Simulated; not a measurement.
**A ladder of settings on LiCaSi2(111) slab with O (104 atoms)**

Aim: see how far forces and energy of LiCaSi2(111) slab with O (104 atoms) move when the settings change, and what each change costs. A setting counts as converged where the r.m.s. difference of forces stays under 1 % of the r.m.s. force.

Main program and level: unnamed code; Kohn-Sham DFT, PBE+D4, PAW (set soft_2), plane waves.

### Step 1. The starting structure

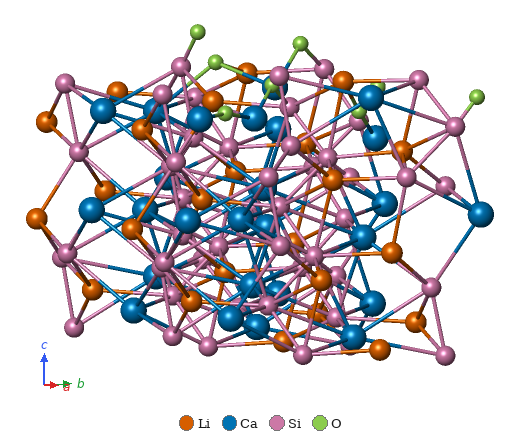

Start, viewed from the side, with the c axis up; lithium orange, calcium blue, silicon pink, oxygen green. Some periodic images of atoms are drawn too.

The cell holds 104 atoms: 24 Li, 24 Ca, 48 Si and 8 O. Cell: a = 17.677 Å, b = 11.345 Å, c = 22.751 Å, α = 90.0°, β = 90.0°, γ = 98.3°. It derives from LiCaSi2 (Pnma, COD entry). Pnma (COD entry) LiCaSi2 (cell 7.98, 3.8, 10.69, 90, 90, 90), (111) slab of 3 repeat layers, 2 x 1 surface cells, 12 Å of vacuum; 8 O on bridge sites; displaced by a Gaussian of 0.03 Å. Regions: slab, 96 atoms (24 Li, 24 Ca and 48 Si); O adsorbates, 8 atoms (8 O). Vacuum lies along c.

What the set-up can't give: Sampling is at Γ alone, for a cell whose shortest periodic width is 11 Å.

### Step 2. Plane-wave single point

This run is the reference for what follows, at a cutoff of 420 eV.

Input file input.yaml:

```yaml
crystal:
  lattice:
    - [17.67715, 0.0, 0.0]
    - [-1.63375, 11.22706, 0.0]
    - [0.0, 0.0, 22.751]
  atoms:
    - { symbol: Li, position: [0.42774, 0.46506, 0.37921] }
    - { symbol: Li, position: [0.22201, 0.9173, 0.3084] }
    - { symbol: Li, position: [0.49106, 0.62354, 0.27707] }
    - { symbol: Li, position: [0.19458, 0.16739, 0.3499] }
    - { symbol: Ca, position: [0.02228, 0.91292, 0.33284] }
    - { symbol: Ca, position: [0.12122, 0.4319, 0.36536] }
    - { symbol: Ca, position: [0.3942, 0.17566, 0.32452] }
    - { symbol: Ca, position: [0.29867, 0.65883, 0.29313] }
    - { symbol: Si, position: [0.03979, 0.64431, 0.38625] }
    - { symbol: Si, position: [0.0579, 0.15316, 0.39373] }
    - { symbol: Si, position: [0.38135, 0.43873, 0.26861] }
    - { symbol: Si, position: [0.36554, 0.93381, 0.26521] }
    - { symbol: Si, position: [0.28542, 0.38099, 0.34175] }
    - { symbol: Si, position: [0.3546, 0.89335, 0.36805] }
    - { symbol: Si, position: [0.13108, 0.71209, 0.31671] }
    - { symbol: Si, position: [0.06132, 0.19217, 0.29024] }
    - { symbol: Li, position: [0.34183, 0.5589, 0.52452] }
    - { symbol: Li, position: [0.14142, 0.01202, 0.45472] }
    - { symbol: Li, position: [0.40605, 0.71582, 0.41923] }
    - { symbol: Li, position: [0.11246, 0.26443, 0.49255] }
    - { symbol: Ca, position: [0.43991, 0.00233, 0.47559] }
    - { symbol: Ca, position: [0.03793, 0.52394, 0.5085] }
    - { symbol: Ca, position: [0.30838, 0.27141, 0.46998] }
    - { symbol: Ca, position: [0.21311, 0.74964, 0.43757] }
    - { symbol: Si, position: [0.45672, 0.748, 0.53322] }
    - { symbol: Si, position: [0.47469, 0.24925, 0.53905] }
    - { symbol: Si, position: [0.29756, 0.53064, 0.41294] }
    - { symbol: Si, position: [0.28046, 0.02436, 0.40722] }
    - { symbol: Si, position: [0.20208, 0.46922, 0.48241] }
    - { symbol: Si, position: [0.27429, 0.99211, 0.51014] }
    - { symbol: Si, position: [0.05089, 0.80692, 0.46159] }
    - { symbol: Si, position: [0.47638, 0.28791, 0.43654] }
    - { symbol: Li, position: [0.25999, 0.65096, 0.66703] }
    - { symbol: Li, position: [0.05152, 0.10477, 0.59438] }
    - { symbol: Li, position: [0.32322, 0.81017, 0.56378] }
    - { symbol: Li, position: [0.02959, 0.36088, 0.63561] }
    - { symbol: Ca, position: [0.35382, 0.09808, 0.61896] }
    - { symbol: Ca, position: [0.45482, 0.61777, 0.65184] }
    - { symbol: Ca, position: [0.22588, 0.36297, 0.61325] }
    - { symbol: Ca, position: [0.12936, 0.84333, 0.57937] }
    - { symbol: Si, position: [0.37302, 0.83982, 0.67455] }
    - { symbol: Si, position: [0.38916, 0.34059, 0.68267] }
    - { symbol: Si, position: [0.20904, 0.62414, 0.55596] }
    - { symbol: Si, position: [0.19497, 0.1198, 0.5538] }
    - { symbol: Si, position: [0.11843, 0.5688, 0.62837] }
    - { symbol: Si, position: [0.18758, 0.07792, 0.65515] }
    - { symbol: Si, position: [0.4668, 0.89584, 0.59984] }
    - { symbol: Si, position: [0.39358, 0.38052, 0.57808] }
    - { symbol: Li, position: [0.92529, 0.46542, 0.38042] }
    - { symbol: Li, position: [0.72218, 0.92211, 0.30902] }
    - { symbol: Li, position: [0.99009, 0.62311, 0.27804] }
    - { symbol: Li, position: [0.69672, 0.17398, 0.34598] }
    - { symbol: Ca, position: [0.52469, 0.9052, 0.33145] }
    - { symbol: Ca, position: [0.61887, 0.43248, 0.36534] }
    - { symbol: Ca, position: [0.89365, 0.17723, 0.32575] }
    - { symbol: Ca, position: [0.79862, 0.65834, 0.29106] }
    - { symbol: Si, position: [0.54057, 0.65364, 0.38805] }
    - { symbol: Si, position: [0.55704, 0.16251, 0.39253] }
    - { symbol: Si, position: [0.87982, 0.4333, 0.26948] }
    - { symbol: Si, position: [0.85923, 0.93222, 0.26313] }
    - { symbol: Si, position: [0.7835, 0.37817, 0.34011] }
    - { symbol: Si, position: [0.85637, 0.88628, 0.36426] }
    - { symbol: Si, position: [0.63716, 0.70726, 0.31579] }
    - { symbol: Si, position: [0.56343, 0.19713, 0.2909] }
    - { symbol: Li, position: [0.84391, 0.5591, 0.52541] }
    - { symbol: Li, position: [0.63788, 0.00994, 0.45233] }
    - { symbol: Li, position: [0.90836, 0.71767, 0.4183] }
    - { symbol: Li, position: [0.61063, 0.26702, 0.49339] }
    - { symbol: Ca, position: [0.94024, 2.0e-05, 0.47317] }
    - { symbol: Ca, position: [0.53824, 0.52531, 0.50579] }
    - { symbol: Ca, position: [0.81053, 0.26592, 0.4692] }
    - { symbol: Ca, position: [0.71213, 0.74939, 0.4357] }
    - { symbol: Si, position: [0.95269, 0.73873, 0.53089] }
    - { symbol: Si, position: [0.97679, 0.25163, 0.5359] }
    - { symbol: Si, position: [0.79279, 0.52898, 0.41224] }
    - { symbol: Si, position: [0.77924, 0.02712, 0.40756] }
    - { symbol: Si, position: [0.69955, 0.47317, 0.48319] }
    - { symbol: Si, position: [0.77487, 0.98851, 0.51078] }
    [... 20 atom lines left out ...]
    - { symbol: O, position: [0.41214, 0.73313, 0.7139] }
    - { symbol: O, position: [0.79161, 0.22629, 0.62569] }
    - { symbol: O, position: [0.46168, 0.96406, 0.64951] }
    - { symbol: O, position: [0.6926, 0.74774, 0.62142] }
    - { symbol: O, position: [0.45954, 0.35108, 0.73587] }
    - { symbol: O, position: [0.96183, 0.97269, 0.64749] }
kpoints:
  mp_grid: { grid: [1, 1, 1] }
hamiltonian:
  xc: pbe
  dispersion: d4
scf:
  occupations: { method: fermi_dirac, width: 0.05 }
output:
  forces: true
  populations: true
  dos:
    method: { smearing: { sigma: 0.08 } }
    de: 0.1
    projected:
      site_lists:
        Ca: [Ca]
        Li: [Li]
        O: [O]
        Si: [Si]
        O_adsorbates: [96, 97, 98, 99, 100, 101, 102, 103]
  eigenvalues: true
  write_density: true
  write_potential: true
  volumetric_format: npy
  elf: true
```

On the command line:

```sh
> dft run input.yaml --threads 8 --pin off --max-ram 15872MiB --backend cpu --events-out ev --progress --plain --runs-dir out
```

Numbers of over 12 decimals in the logs are rounded to 6 here.

Log:

```text
Engine: dft, x86_64-unknown-linux-gnu
Pseudopotentials: kind: paw
Pseudopotential: Li, paw, valence charge 3, recommended cutoff 420 eV (normal), Li.paw
Pseudopotential: Ca, paw, valence charge 10, recommended cutoff 420 eV (normal), Ca.paw
Pseudopotential: Si, paw, valence charge 4, recommended cutoff 420 eV (normal), Si.paw
Pseudopotential: O, paw, valence charge 6, recommended cutoff 420 eV (normal), O.paw
[... 5 lines on functional and potentials left out ...]
Crystal: 104 atoms, lattice volume = 4515.219 Å³
Basis set: ecut = 420 eV, 88243 PW (Γ), exchange–correlation on 240×160×320 points (8 copies of the dense FFT grid, shifted against one another)
Bands: 380, of which v1, the nominal top of the filled ones, is band 276 counted from 1 (275 counted from 0)
Symmetry: 1 space group operations
Space group: P1 (ITA 1), of the structure as read, at distance tolerance 1.7e-4 Å
k-points: 1
[... 9 lines on functional and potentials left out ...]
Initial density: superposition of atomic densities (neutral atoms: chi_scale 0, normalization atom), corrected by the library's trained network
Initial wavefunctions: pseudopotential atomic-orbital guess
Functional: x = pbe(κ = 0.804, μ = 0.219515), c = pbe(β = 0.066725)
SCF iter   1: F=—  HF=-83596.050047 eV  |F-HF|=—  |Δ(HF+E_count)|=         —  Δρ=4.38e-3  dr2=7.10e0  ethr=1.77e-3  ⟨swp⟩=9.0  Hψ=2104  notcnv=0  defer=63
preconditioner: auto → LDOS  [metal: Δε(μ)=0.059 eV  Ē_g=6.147 eV  σ=0.050 eV  W_gap=0.28  n_scr=542 (ndim 8)  ℏωp=9.5 eV  f_vac=0.471  D(μ)=55.48/eV (n_scr^D=258)  β→1.0]
SCF iter   2: F=—  HF=-83595.707260 eV  |F-HF|=—  |Δ(HF+E_count)|=   3.43e-1  Δρ=2.32e-3  dr2=5.23e-1  ethr=1.29e-3  ⟨swp⟩=2.0  Hψ=464  notcnv=0  defer=67
SCF iter   3: F=—  HF=-83595.709406 eV  |F-HF|=—  |Δ(HF+E_count)|=   2.15e-3  Δρ=9.97e-4  dr2=1.15e-1  ethr=9.48e-5  ⟨swp⟩=2.0  Hψ=577  notcnv=0  defer=67
SCF iter   4: F=—  HF=-83595.705285 eV  |F-HF|=—  |Δ(HF+E_count)|=   4.12e-3  Δρ=3.36e-4  dr2=1.69e-2  ethr=2.08e-5  ⟨swp⟩=2.0  Hψ=571  notcnv=0  defer=67
SCF iter   5: F=—  HF=-83595.705130 eV  |F-HF|=—  |Δ(HF+E_count)|=   1.55e-4  Δρ=1.24e-4  dr2=1.55e-3  ethr=3.07e-6  ⟨swp⟩=2.0  Hψ=464  notcnv=0  defer=67
SCF iter   6: F=—  HF=-83595.705399 eV  |F-HF|=—  |Δ(HF+E_count)|=   2.69e-4  Δρ=5.35e-5  dr2=3.62e-4  ethr=2.82e-7  ⟨swp⟩=2.0  Hψ=478  notcnv=0  defer=67
SCF iter   7: F=—  HF=-83595.705401 eV  |F-HF|=—  |Δ(HF+E_count)|=   2.37e-6  Δρ=2.05e-5  dr2=5.71e-5  ethr=6.56e-8  ⟨swp⟩=2.0  Hψ=479  notcnv=0  defer=67
SCF iter   8: F=—  HF=-83595.704381 eV  |F-HF|=—  |Δ(HF+E_count)|=   1.02e-3  Δρ=9.11e-6  dr2=9.01e-6  ethr=1.03e-8  ⟨swp⟩=2.0  Hψ=586  notcnv=0  defer=67
SCF iter   9: F=—  HF=-83595.704390 eV  |F-HF|=—  |Δ(HF+E_count)|=   8.63e-6  Δρ=3.47e-6  dr2=1.43e-6  ethr=1.63e-9  ⟨swp⟩=2.0  Hψ=464  notcnv=0  defer=67
SCF iter  10: F=—  HF=-83595.704391 eV  |F-HF|=—  |Δ(HF+E_count)|=   9.28e-7  Δρ=1.25e-6  dr2=2.04e-7  ethr=2.59e-10  ⟨swp⟩=2.0  Hψ=479  notcnv=0  defer=67
SCF iter  11: F=-83595.704391 eV  HF=-83595.704391 eV  |F-HF|=2.33e-8  |Δ(HF+E_count)|=   1.89e-7  Δρ=4.97e-7  dr2=2.84e-8  ethr=1.81e-11  ⟨swp⟩=32.0  Hψ=3973  notcnv=0
WARN: dispersion: an atom stands within reach of a switch of its C6 between two reference coordination numbers of its element: through that C6 alone, e_disp changes by 0.025 eV or more while the distances to its neighbours run over a stretch of 0.05 Å that contains this geometry (sites counted from 0 in the run's list of atoms or, [...]
SCF 1 converged in 11 iterations: F = -83595.704391 eV  dr2 = 2.84e-8
  greatest PAW one-centre occupation: 1.000 electrons in one spin orbital (limit 2), on the Li atom at site 82 (counted from 0), in its partial waves of l = 0
WARN: The output density's exchange-correlation potential varies sharply where the density is thin. Do not read a vacuum level from v_tot or v_xc, or from such a field of the output density. On a cell that repeats whose density bears no net charge and no dipole along the vacuum's axis use v_es (v_loc + v_h of the components); [...]
SCF converged after 11 iterations
Free energy (F): -83595.704391 eV
Harris-Foulkes:  -83595.704391 eV  (|F-HF|=2.33e-8)
Internal energy: -83595.217556 eV  (E = F + TS)
E sigma→0 (E₀):  -83595.460974 eV
Entropy (-TS):   -0.486835 eV (-4.681 meV/atom)
Fermi energy:    0.273541 eV
--- Per-component energies (eV) ---
  E_band       = -8587.949321
  E_kinetic    = 10487.275763
  E_local      = -185614.080290  (includes V_loc(G=0)·N_el)
  E_nonlocal   = 2367.154365
  E_hartree    = 86909.142051
  E_xc         = -6767.361110
  E_vxc        = -7403.202991  (∫ρ·V_xc dr)
  E_paw        = -46967.935759  (= ΣΔE_a)
  E_vpaw       = -2243.406735  (= ΣTr[D̂ρ^β])
  E_aug_tail   = 0.019796  (compensation charges beyond the density's cutoff)
  E_ewald      = 56004.974490
  E_disp       = -14.406863  (pairwise vdW)
  E_smearing   = -0.486835  (= −TS)
  E_closure    = 0.000000  (closes the sum)
  Σ components = -83595.704391   (vs F -83595.704391, Δ=0.00e0)
--- Forces (eV/Å), atoms counted from 1 ---
  atom   1  Li    -0.00860186     0.10573622     0.21557537
  atom   2  Li     0.11655635    -0.07817887     0.02731548
  atom   3  Li     0.23495709    -0.17166998    -0.12000737
  atom   4  Li     0.11917913     0.12273106    -0.05969923
  atom   5  Ca     0.24349382    -0.11174336    -0.23853233
  atom   6  Ca     0.00692939    -0.11872729    -0.36289292
  atom   7  Ca     0.11212252     0.13168212    -0.19376081
  atom   8  Ca    -0.12599178     0.00241414    -0.07197937
  atom   9  Si     0.01593958     0.76484717     0.45274383
  atom  10  Si    -0.44081841     0.50228389    -0.53454084
  atom  11  Si    -0.40399648    -0.20399081     0.68082073
  atom  12  Si     0.26680934    -0.57857179     0.63353696
  atom  13  Si     0.78170320     0.11142788    -0.84462923
  atom  14  Si     0.35863201    -0.10198747    -0.76912912
[...]
atom 103  O     -2.35227133    -0.23088863    -3.76404208
  atom 104  O     -3.73069171    16.99267670    18.27801364
  max |Σ_I F_I| component: 2.62e-5 eV/Å
--- Band table (eV) ---
  k-point 0: bands = ["-46.5497", "-46.5218", "-46.3042", "-46.2889", [... 364 levels ...], "3.8630", "3.8825", "3.8978", "3.9209", "3.9332", "3.9600", "3.9741", "4.0219", "4.0332", "4.0469", "4.0601", "4.0894"]
--- Löwdin populations: 104 sites ---
  site symbol       q [e]
     0     Li      2.4369
     1     Li      2.4302
     2     Li      2.3910
[...]
103      O      6.8374
  spilling = 0.021862 (of n_electrons = 552.000000)
```

The job ended after 14 s (8 threads of AMD EPYC 9R45, shared host; peak memory 5.1 GiB).

In the SCF lines HF is the Harris–Foulkes energy and dr2 the Hartree energy of the density residual, in eV; the loop may stop once dr2 is under the threshold and the program's other checks hold. Hψ counts applications of the Hamiltonian.

The program notes that the dispersion model switches parameters near this geometry and the exchange-correlation potential is rough where the density is thin.

Numbers from this run:

| Item | Value |
| --- | --- |
| free energy | -83595.7044 eV |
| free energy per atom | -803.8048 eV/atom |
| SCF cycles | 11 |
| r.m.s. force component | 2.556 eV/Å |
| longest force | 25.23 eV/Å |
| Fermi energy | 0.2735 eV |
| levels partly filled by over 2 per cent | 12 |
| spilling of the projection | 0.02186 |

The r.m.s. force component of 2.6 eV/Å sets the scale for the differences below.

### Step 3. Isolated slab (cell lengthened by the program)

Periodic images along the normal couple through the vacuum; this run cuts them off.

Edit input.yaml of step 2 so:

```diff
@@ -7,2 +7,3 @@
     [... the 104 atom lines of step 2 ...]
+  periodic: [true, true, false]
 kpoints:
@@ -18,3 +19,3 @@
   dos:
-    method: { smearing: { sigma: 0.08 } }
+    method: { smearing: { sigma: 0.15 } }
     de: 0.1
@@ -31,2 +32 @@
   volumetric_format: npy
-  elf: true
```

Log:

```text
Warning: crystal.periodic: the lattice vector that does not repeat stood 0.000° off the slab's normal, 22.751 Å along it as the deck builds it. The run solves the slab on a vector along the normal, 45.311 Å long, with every atom where it was (on the deck's vector they left 12.00 Å outside them, and the widest stretch free of ions among them is 0.63 Å). [...]
crystal.periodic: the lattice vector that does not repeat stood 0.000° off the slab's normal, 22.751 Å along it as the deck builds it. The run solves the slab on a vector along the normal, 45.311 Å long, with every atom where it was (on the deck's vector they left 12.00 Å outside them, [...]
[...]
Crystal: 104 atoms, lattice volume = 8992.455 Å³
Basis set: ecut = 420 eV, 175701 PW (Γ), exchange–correlation on 240×160×640 points (8 copies of the dense FFT grid, shifted against one another)
Bands: 380, of which v1, the nominal top of the filled ones, is band 276 counted from 1 (275 counted from 0)
Symmetry: 1 space group operations
[...]
k-points: 1
[...]
SCF iter   1: F=—  HF=-83595.875049 eV  |F-HF|=—  |Δ(HF+E_count)|=         —  Δρ=2.71e-3  dr2=2.71e0  ethr=1.77e-3  ⟨swp⟩=11.0  Hψ=2360  notcnv=0  defer=66
[...]
SCF iter  11: F=—  HF=-83595.664306 eV  |F-HF|=—  |Δ(HF+E_count)|=   5.01e-7  Δρ=7.78e-7  dr2=1.39e-7  ethr=1.81e-11  ⟨swp⟩=37.0  Hψ=5057  notcnv=0
SCF iter  12: F=-83595.664306 eV  HF=-83595.664306 eV  |F-HF|=1.53e-7  |Δ(HF+E_count)|=   4.02e-7  Δρ=3.51e-7  dr2=2.91e-8  ethr=1.81e-11  ⟨swp⟩=11.0  Hψ=2491  notcnv=0
[...]
SCF 1 converged in 12 iterations: F = -83595.664306 eV  dr2 = 2.91e-8
[...]
SCF converged after 12 iterations
Free energy (F): -83595.664306 eV
[...]
Internal energy: -83595.177698 eV  (E = F + TS)
E sigma→0 (E₀):  -83595.421002 eV
Entropy (-TS):   -0.486608 eV (-4.679 meV/atom)
Fermi energy:    -4.606761 eV
[...]
Σ components = -83595.664306   (vs F -83595.664306, Δ=0.00e0)
--- Forces (eV/Å), atoms counted from 1 ---
  atom   1  Li    -0.00924121     0.10647672     0.21313431
  atom   2  Li     0.11738234    -0.07820328     0.02947189
  atom   3  Li     0.23303943    -0.17194806    -0.11068946
  atom   4  Li     0.11884898     0.12205629    -0.05947379
[...]
atom 104  O     -3.73559434    16.98939616    18.27894746
  max |Σ_I F_I| component: 3.72e-5 eV/Å
--- Band table (eV) ---
[...]
° read free of the cell's end (the report's vacuum.weakly_bound_levels)
--- Löwdin populations: 104 sites ---
  site symbol       q [e]
     0     Li      2.4369
     1     Li      2.4314
     2     Li      2.3933
[...]
103      O      6.8371
  spilling = 0.021859 (of n_electrons = 552.000000)
```

The job ended after 35 s (8 threads; peak memory 9.6 GiB).

The program notes that it set the height of the cell itself.

Forces differ from the reference by 3.8 meV/Å r.m.s., 0.15 % of their size; the energy by +0.39 meV/atom. It took 35 s and 12 cycles; the reference's time can't be set against it, since the two runs asked for unlike analyses.

Numbers from this run:

| Property | Result |
| --- | --- |
| free energy | -83595.6643 eV |
| free energy per atom | -803.8045 eV/atom |
| SCF cycles | 12 |
| r.m.s. force component | 2.556 eV/Å |
| longest force | 25.23 eV/Å |
| Fermi energy | -4.607 eV |
| levels partly filled by over 2 per cent | 12 |
| potential 4.5 Å over the upper face | 4.875 eV |
| potential 4.5 Å under the lower face | 4.339 eV |
| spilling of the projection | 0.02186 |

Length of the force by element and coordination:

```tsv
element	coordination	atoms	mean length of the force (eV/Å)	spread	least	most
Ca	all	24	0.594	0.728	0.123	2.67
Ca	6	3	0.159	0.0156	0.138	0.175
Ca	7	2	0.294	0.0635	0.230	0.357
Ca	8	7	0.692	0.580	0.258	1.79
Ca	9	11	0.634	0.900	0.123	2.67
Ca	10	1	1.38	0	1.38	1.38
Li	all	24	0.290	0.259	0.0469	1.28
Li	3	2	0.317	0.0068	0.31	0.324
Li	4	7	0.417	0.414	0.122	1.28
Li	5	15	0.227	0.124	0.0469	0.574
O	all	8	8.04	8.06	1.49	25.2
O	1	1	4.47	0	4.47	4.47
O	2	3	3.10	1.16	1.49	4.12
O	3	4	12.6	9.28	2.88	25.2
Si	all	48	1.63	4.21	0.0863	25.1
Si	5	10	0.723	0.183	0.343	1.03
Si	6	2	3.44	0.459	2.99	3.90
Si	7	3	0.329	0.0882	0.238	0.448
Si	8	3	1.25	0.218	1.05	1.55
Si	9	30	1.98	5.24	0.0863	25.1
```

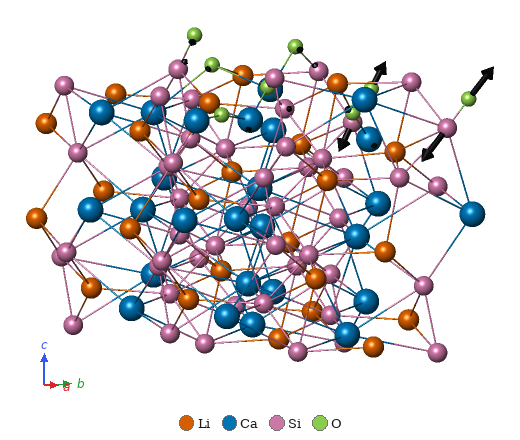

Forces as arrows; the longest in the cell is 25.2 eV/Å. Some periodic images of atoms are drawn too.

By region:

```tsv
region	atoms	mean length of the force (eV/Å)
slab	96	1.04
O adsorbates	8	8.04
```

Density of states as counts of states in windows of 1 eV (from the Fermi level), total and the larger projections:

```tsv
from (eV)	to (eV)	total	Si p	Si s	O adsorbates	O p	Ca s
-10	-9	18.0	2.5	12.3	0.6	0.5	1.2
-9	-8	18.1	3.3	10.9	2.3	2.1	0.6
-8	-7	15.6	3.3	9.3	2.1	1.8	0.3
-7	-6	20.3	4.7	9.7	4.9	4.7	0.2
-6	-5	21.9	5.4	10.2	3.8	3.6	0.8
-5	-4	21.3	6.8	7.6	5.3	5.2	0.5
-4	-3	29.7	15.2	1.7	9.6	9.5	1.5
-3	-2	44.4	31.6	3.1	5.0	4.9	1.5
-2	-1	54.8	39.4	3.4	5.3	5.2	1.6
-1	0	50.2	37.6	1.9	2.5	2.4	1.3
0	1	34.7	23.7	1.3	1.5	1.4	0.9
1	2	37.9	16.3	1.8	1.4	1.3	2.0
2	3	59.2	14.9	3.6	1.0	0.8	5.3
```

Between -26 and -10 eV lie 160 more states.

The stored curve holds about 455 of the 552 electrons; the rest, give or take the few that broadening carries across the Fermi level, lie in deeper levels below its range.

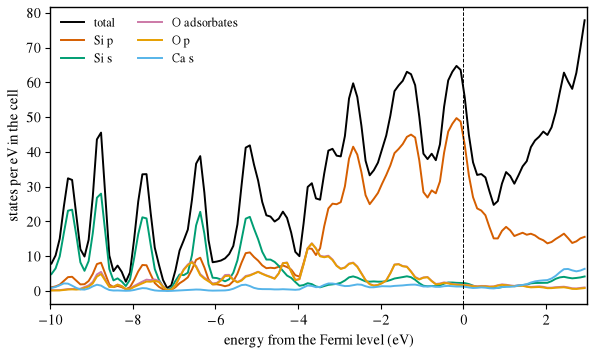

Total and projected density of states, with the broadening of the input.

The levels nearest the highest filled one (over half full), pooled over k-points and spins:

```tsv
level less the highest filled one (eV)	occupation
-0.126	1.92
-0.111	1.89
-0.0822	1.81
-0.035	1.58
-0.0303	1.54
0	1.30
0.0451	0.858
0.074	0.594
0.113	0.325
0.142	0.196
0.224	0.041
0.276	0.015
```

Planar average of the electrostatic potential energy along the normal, with the Fermi level as zero, after a running mean with a triangular window 4 Å wide at its base:

```tsv
height (Å)	potential energy (eV)
0.0	4.34
1.8	4.34
3.7	4.13
5.4	1.18
7.2	-3.71
9.1	-4.33
10.9	-4.42
12.6	-4.48
14.4	-4.13
16.3	1.50
18.1	4.68
19.8	4.87
21.7	4.87
23.5	4.87
25.3	4.87
27.0	4.87
28.9	4.87
30.7	4.87
32.6	4.84
34.3	4.55
36.1	4.34
37.9	4.34
39.8	4.34
41.5	4.34
43.3	4.34
45.2	4.34
```

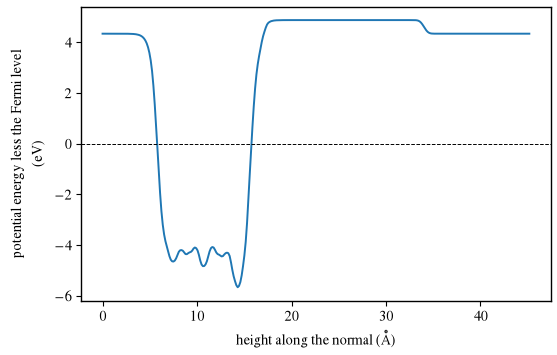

Planar average of the electrostatic potential energy; the dashed line is the Fermi level.

(Part 1 of 3 ends here.)

[Logs are printed without paths, hosts, clocks, repeated set-up lines and the standing remarks that a program may print on its own settings, such as how far it seeks lower states.]

[Hosts, paths, dates, database ids (printed as entryN), source tags and the programs' standing remarks are cut or masked in the printed files.]
